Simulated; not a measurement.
## Single-point calculation, with input and output: Au$_{2}$S

- system: Au$_{2}$S (6 atoms in the cell)
- method: DFT PBE, scalar-relativistic, plane waves, PAW, no spin polarisation

The structure derives from an entry of the Crystallography Open Database. Figures and captions count atoms from 1; the log counts them from 0 in places.

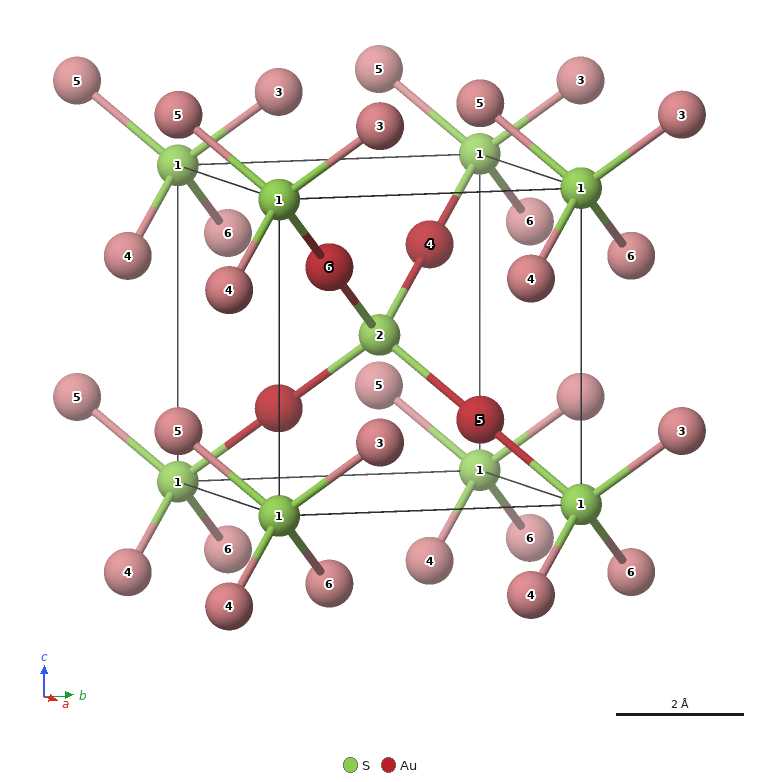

*The structure (ball-and-stick view of the cell of the calculation, seen slightly off an axis; neighbours outside the cell are drawn fainter; atoms are numbered from 1 in the order of the input). An atom can appear more than once, as a periodic image.*

Near neighbours in the periodic cell (some may lie outside the picture): S has 4 Au at 2.17 Å; Au has 2 S at 2.17 Å.

### Input file
```yaml
crystal:
  lattice:
    - [5.0205699262, 0.0, 0.0]
    - [0.0, 5.0205699262, 0.0]
    - [0.0, 0.0, 5.0205699262]
  atoms:
    - { symbol: S, position: [0.0, 0.0, 0.0] }
    - { symbol: S, position: [0.5, 0.5, 0.5] }
    - { symbol: Au, position: [0.25, 0.25, 0.25] }
    - { symbol: Au, position: [0.25, 0.75, 0.75] }
    - { symbol: Au, position: [0.75, 0.75, 0.25] }
    - { symbol: Au, position: [0.75, 0.25, 0.75] }
basis:
  ecutwfc: 420
kpoints:
  mp_grid: { grid: [4, 4, 4] }
hamiltonian:
  xc: pbe
scf:
  occupations: { method: gaussian, width: 0.1 }
output:
  forces: true
  stress: true
  eigenvalues: true
```

Hardware: 4 threads of Arm Neoverse V1, 24 GiB of memory available, shared host.

Launch command:
```bash
dft run input.yaml --threads 4 --pin off --max-ram 10240MiB --backend cpu --events-out ev --progress --plain --runs-dir out
```

### The program's output
```
Engine: dft, aarch64-unknown-linux-gnu
Pseudopotentials: kind: paw
Pseudopotential: S, paw, valence charge 6, recommended cutoff 420 eV (normal), S.paw
Pseudopotential: Au, paw, valence charge 19, recommended cutoff 420 eV (normal), Au.paw
Functional definition: PBE
  parameter kappa = 0.804
  parameter beta = 0.06672455060314922
  exchange = pbe_x(kappa = kappa, mu = beta*pi^2/3)
  correlation = pbe_c(beta = beta)
Crystal: 6 atoms, lattice volume = 126.549 Å³
Basis set: ecut = 420 eV, 2517 PW (Γ), exchange–correlation on 72×72×72 points (8 copies of the dense FFT grid, shifted against one another)
Bands: 53, of which v1, the nominal top of the filled ones, is band 44 counted from 1 (43 counted from 0)
Symmetry: 48 space group operations
Space group: Pn-3m (ITA 224), of the structure as read, at distance tolerance 5.0e-5 Å
k-points: 10 of 64
Non-local potential: S, projectors of the file, l = 0: 2, l = 1: 2, l = 2: 2
Non-local potential: Au, projectors of the file, l = 0: 3, l = 1: 2, l = 2: 2, l = 3: 1
PAW form: soft (Blöchl's): semilocal exchange-correlation on the pseudo side does not see the compensation charge
PAW one-centre angular grid: S, 110 points (default); XC on 64 Gauss nodes
PAW one-centre angular grid: Au, 590 points (default); XC on 64 Gauss nodes
Initial density: superposition of atomic densities (neutral atoms: chi_scale 0, normalization atom), corrected by the library's trained network
Initial wavefunctions: pseudopotential atomic-orbital guess
Functional: x = pbe(κ = 0.804, μ = 0.2195149727645171), c = pbe(β = 0.06672455060314922)
SCF iter   1: F=—  HF=-54400.739627 eV  |F-HF|=—  |Δ(HF+E_count)|=         —  Δρ=1.37e-3  dr2=2.87e-3  ethr=1.77e-3  ⟨swp⟩=7.1  Hψ=2125  notcnv=0  defer=4
preconditioner: auto → Resta (q_TF=auto, 2.568 Å⁻¹)  ε∞=7.3  [insulator: Δε(μ)=1.370 eV  Ē_g=9.803 eV  σ=0.100 eV  W_gap=1.00  n_scr=32 (ndim 8)  ℏωp=24.7 eV  f_vac=0.020  D(μ)=0.00/eV (n_scr^D=0)  ε∞_Penn≈7.3]
SCF iter   2: F=—  HF=-54400.737040 eV  |F-HF|=—  |Δ(HF+E_count)|=   2.59e-3  Δρ=6.94e-4  dr2=6.76e-4  ethr=3.27e-6  ⟨swp⟩=2.1  Hψ=911  notcnv=0  defer=5
SCF iter   3: F=—  HF=-54400.737762 eV  |F-HF|=—  |Δ(HF+E_count)|=   7.22e-4  Δρ=1.78e-4  dr2=6.56e-5  ethr=7.68e-7  ⟨swp⟩=2.1  Hψ=758  notcnv=0  defer=1
automatic band count: iteration 3 solves 52 bands in place of 53: the levels show a gap, and the empty bands left out lie too high to hold charge; the band table lists the bands solved (type scf.n_extra_bands for more)
SCF iter   4: F=—  HF=-54400.738034 eV  |F-HF|=—  |Δ(HF+E_count)|=   2.72e-4  Δρ=6.47e-5  dr2=6.04e-6  ethr=7.46e-8  ⟨swp⟩=2.0  Hψ=760  notcnv=0  defer=1
SCF iter   5: F=—  HF=-54400.738037 eV  |F-HF|=—  |Δ(HF+E_count)|=   3.67e-6  Δρ=2.37e-5  dr2=5.84e-7  ethr=6.86e-9  ⟨swp⟩=2.2  Hψ=743  notcnv=0  defer=1
SCF iter   6: F=-54400.738038 eV  HF=-54400.738038 eV  |F-HF|=1.32e-9  |Δ(HF+E_count)|=   4.48e-7  Δρ=5.18e-6  dr2=3.01e-8  ethr=1.14e-10  ⟨swp⟩=8.8  Hψ=2213  notcnv=0
SCF 1 converged in 6 iterations: F = -54400.738038 eV  dr2 = 3.01e-8
  greatest PAW one-centre occupation: 1.000 electrons in one spin orbital (limit 2), on the Au atom at site 5 (counted from 0), in its partial waves of l = 0
```

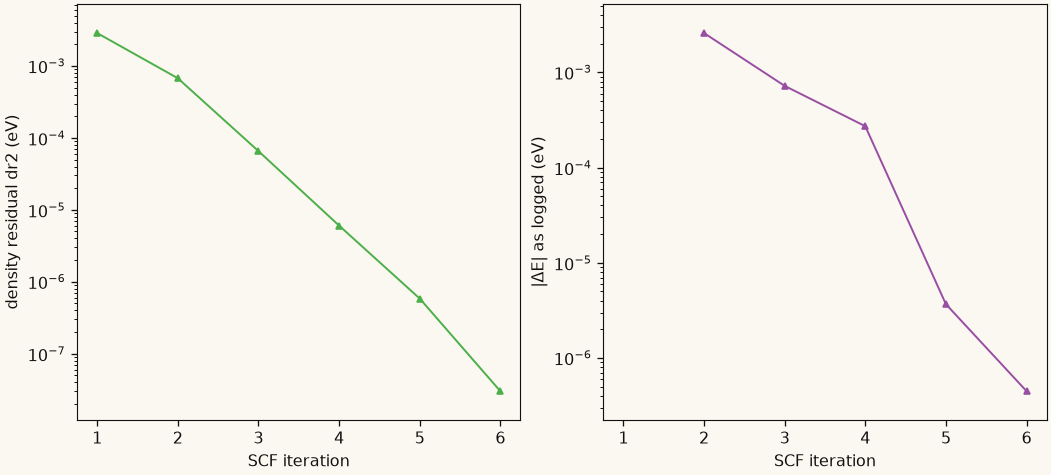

*Convergence of the self-consistent field: density residual dr2 and size of the energy change against the SCF iteration.*

The residual falls at every step.

```
SCF converged after 6 iterations
Free energy (F): -54400.738038 eV
Harris-Foulkes:  -54400.738038 eV  (|F-HF|=1.32e-9)
Internal energy: -54400.738038 eV  (E = F + TS)
E sigma→0 (E₀):  -54400.738038 eV
Fermi energy:    12.328414 eV
--- Per-component energies (eV) ---
  E_band       = -1398.273844
  E_kinetic    = 2656.124724
  E_local      = -10079.159420  (includes V_loc(G=0)·N_el)
  E_nonlocal   = 348.025271
  E_hartree    = 4209.721551
  E_xc         = -1112.848712
  E_vxc        = -1284.305586  (∫ρ·V_xc dr)
  E_paw        = -40028.149055  (= ΣΔE_a)
  E_vpaw       = -1458.422462  (= ΣTr[D̂ρ^β])
  E_aug_tail   = 0.005752  (compensation charges beyond the density's cutoff)
  E_ewald      = -10394.458148
  E_smearing   = -0.000000  (= −TS)
  E_closure    = 0.000000  (closes the sum)
  Σ components = -54400.738038   (vs F -54400.738038, Δ=0.00e0)
--- Forces (eV/Å), atoms counted from 1 ---
  atom   1  S     -0.00000000    -0.00000000    -0.00000000
  atom   2  S      0.00000000     0.00000000     0.00000000
  atom   3  Au     0.00000000    -0.00000000    -0.00000000
  atom   4  Au     0.00000000    -0.00000000     0.00000000
  atom   5  Au     0.00000000    -0.00000000     0.00000000
  atom   6  Au     0.00000000    -0.00000000    -0.00000000
  max |Σ_I F_I| component: 4.63e-18 eV/Å
--- Stress (GPa, compression-positive) ---
       19.482227      -0.000000       0.000000
       -0.000000      19.482227       0.000000
        0.000000       0.000000      19.482227
  P = ⅓ Tr σ = 19.4822 GPa (194.822 kbar)
--- Band table (eV; the first three rows and the last of 10) ---
  k-point 0: bands = ["-92.9938", "-92.9934", "-92.9934", "-92.9934", "-44.9070", "-44.8892", "-44.8892", "-44.8892", "-44.2628", "-44.2628", "-44.2544", "-44.2544", "-44.2544", "-44.2514", "-44.2514", "-44.2514", "-3.7114", "-1.7250", "3.6506", "3.6506", "3.6506", "6.9700", "7.3089", "7.3089", "7.3690", "7.3690", "7.3690", "8.2715", "8.2715", "8.2715", "8.7282", "8.7282", "8.8447", "8.8447", "8.8447", "8.8690", "8.8690", "8.8690", "9.6110", "9.6110", "9.6110", "11.6363", "11.6363", "11.6363", "13.0176", "13.0176", "14.7628", "18.8469", "18.8469", "18.8469", "19.2767", "19.2767"]
  k-point 1: bands = ["-92.9938", "-92.9935", "-92.9934", "-92.9934", "-44.9044", "-44.8918", "-44.8891", "-44.8891", "-44.2615", "-44.2611", "-44.2556", "-44.2541", "-44.2541", "-44.2530", "-44.2517", "-44.2517", "-3.4866", "-2.1175", "3.8409", "3.8409", "4.2102", "6.5383", "6.5383", "6.6880", "7.2474", "7.4801", "7.5263", "8.3118", "8.3119", "8.3119", "8.5774", "8.7231", "8.7535", "8.8053", "8.8691", "8.8691", "9.3296", "9.5050", "9.5050", "9.8953", "9.8953", "10.0532", "11.4923", "11.4923", "13.8876", "15.2385", "15.3030", "17.3208", "17.3208", "17.9537", "18.1660", "19.2133"]
  k-point 2: bands = ["-92.9936", "-92.9936", "-92.9934", "-92.9934", "-44.8981", "-44.8981", "-44.8891", "-44.8891", "-44.2586", "-44.2586", "-44.2571", "-44.2571", "-44.2537", "-44.2537", "-44.2522", "-44.2522", "-2.8767", "-2.8767", "4.1025", "4.1025", "5.4407", "5.4407", "5.9040", "5.9040", "7.7065", "7.7065", "7.9638", "7.9638", "8.4190", "8.4190", "8.4907", "8.4907", "8.8174", "8.8174", "8.8819", "8.8819", "9.0137", "9.0137", "9.3841", "9.3841", "10.8910", "10.8910", "11.1228", "11.1228", "15.7785", "15.7785", "16.5320", "16.5320", "16.6263", "16.6263", "18.4198", "18.4199"]
  k-point 9: bands = ["-92.9935", "-92.9935", "-92.9935", "-92.9935", "-44.9075", "-44.8890", "-44.8890", "-44.8890", "-44.2619", "-44.2619", "-44.2619", "-44.2519", "-44.2519", "-44.2511", "-44.2511", "-44.2511", "-3.5520", "-1.8207", "3.7310", "3.7310", "3.7310", "7.4637", "7.4637", "7.4637", "7.4717", "7.4717", "7.4717", "7.5291", "7.5291", "8.4859", "8.4859", "8.4859", "8.5220", "8.5220", "8.5220", "9.0025", "9.0025", "9.0025", "9.5296", "9.5296", "10.5935", "10.7762", "10.7762", "10.7762", "14.9365", "14.9365", "14.9365", "18.0089", "18.0089", "18.0089", "18.1763", "18.8508"]
```

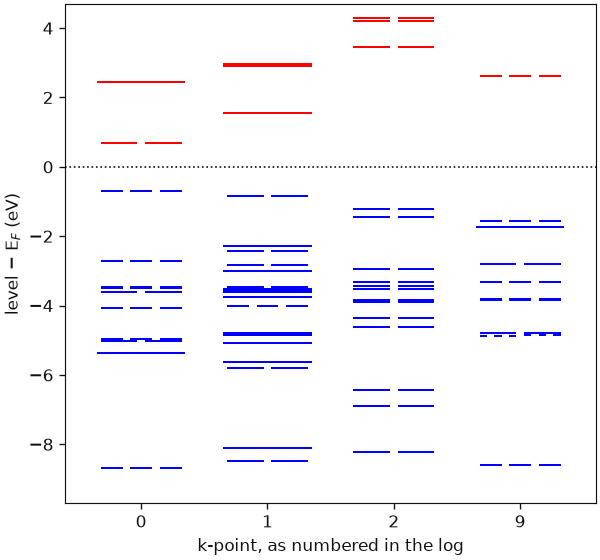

*Kohn–Sham levels near the Fermi level (dotted) at the few k-points that the log prints; levels within 0.02 eV of each other stand side by side.*

Among these points the highest filled and lowest empty levels are 1.38 eV apart, which is the gap on the mesh.

### Results in brief

- outcome: converged
- space group (tolerance 0.01 Å): Pn-3m (224)
- electrons treated: 88
- free energy: −54400.7380 eV
- Fermi energy: 12.328 eV
- gap on the k-point mesh: 1.38 eV
- pressure: 19.48 GPa
- largest force (length of the vector): under 0.001 eV/Å
- wall time: 1.2 s (CPU time 4 s)
- peak memory: 0.45 GiB

### Notes

Spin–orbit coupling is left out, which matters for Au. The cell is under a pressure of 19.5 GPa at this level, so it is not at its equilibrium volume.
